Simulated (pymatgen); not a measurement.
# Na₃PS₄: X-ray and neutron lines compared

Alpha-Na₃PS₄ (space group P4̄2₁c, No. 114); a = 6.959 Å and c = 7.083 Å. Both patterns were computed from this one structure by kinematic theory, for Cu Kα radiation (1.5418 Å) and neutrons of 1.5402 Å (nuclear scattering alone). The axis d doesn’t depend on the wavelength, so lines of the same planes stand at the same place.

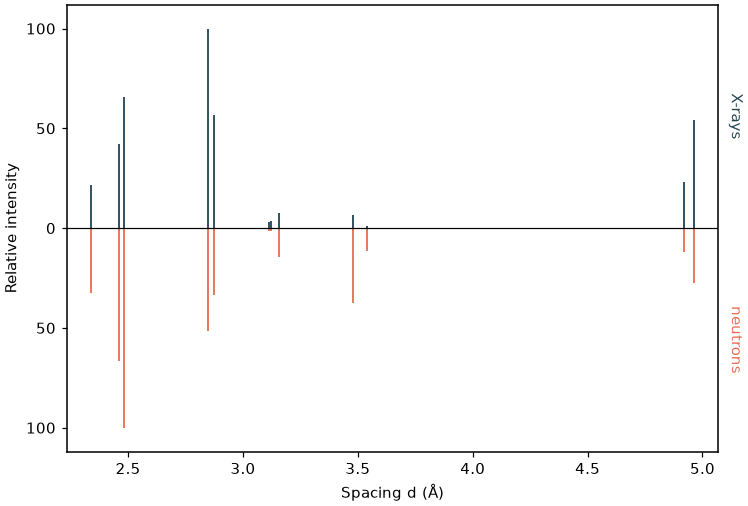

In the range that both cover, (211) (d = 2.849 Å) is the strongest line with X-rays and (202) (d = 2.482 Å) with neutrons. (202) goes from 66 % with X-rays to 100 % with neutrons. (211) goes from 100 % with X-rays to 51 % with neutrons. X-rays scatter from electrons, so S with 16 of them outweighs Na with 11, and the atoms' scattering falls off towards small d. Neutrons scatter from nuclei, without such a fall-off, and with scattering lengths that have nothing to do with the number of electrons: 2.8 fm for S, 5.1 fm for P and 3.6 fm for Na. The X-ray pattern was computed with B factors of 0.8 to 0.9 Å², the neutron pattern with B factors of 0.7 to 0.8 Å². Both patterns are scaled to their strongest line in the range shown; lines under about 1 % are missing.

Run times and hardware (pymatgen, Na3PS4), all on 1 thread of Arm Neoverse V1, shared host:

| run | wall time |
| --- | --- |
| X-ray powder pattern | 1.7 s |
| neutron powder pattern | 1.4 s |
